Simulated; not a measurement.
Read the following structure.

```
C
1.0
     2.46638    0.00000    0.00000
    -1.23319    2.13594    0.00000
     0.00000    0.00000   24.84785
C
12
Direct
  0.00000 0.00000 0.91283
  0.33333 0.66667 0.91282
  0.00000 0.00000 0.75385
  0.33333 0.66667 0.75384
  0.66667 0.33333 0.24616
  0.00000 0.00000 0.24615
  0.66667 0.33333 0.08718
  0.00000 0.00000 0.08717
  0.33333 0.66667 0.57949
  0.66667 0.33333 0.57948
  0.33333 0.66667 0.42052
  0.66667 0.33333 0.42051
```

Q: What does this file describe?

A: The element is carbon. The symmetry is that of R-3m (No. 166), on a rhombohedral (trigonal R) lattice. The cell holds twelve atoms. C bonds to three C in a trigonal planar arrangement at 1.42 Å. The bonds build C layers parallel to (001).

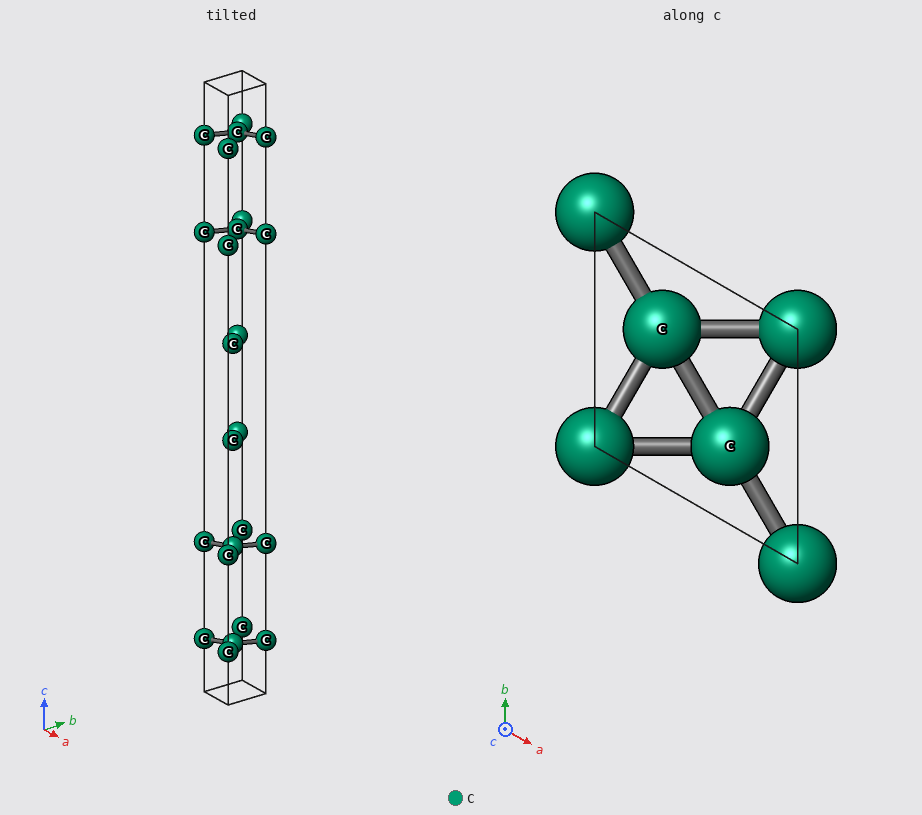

Drawn in the ball-and-stick manner and seen slightly off an axis and along the c axis. The parallelepiped is the conventional unit cell.

The model was built from a structure listed in the Materials Project. Earlier steps of the study may have refined or changed the cell and positions. The program was used for an electronic-structure calculation on it.

Timing: the r2SCAN single point behind this (4 atoms in its input) needed 5.7 s of wall time on one thread (processor not recorded). The program was a development build.
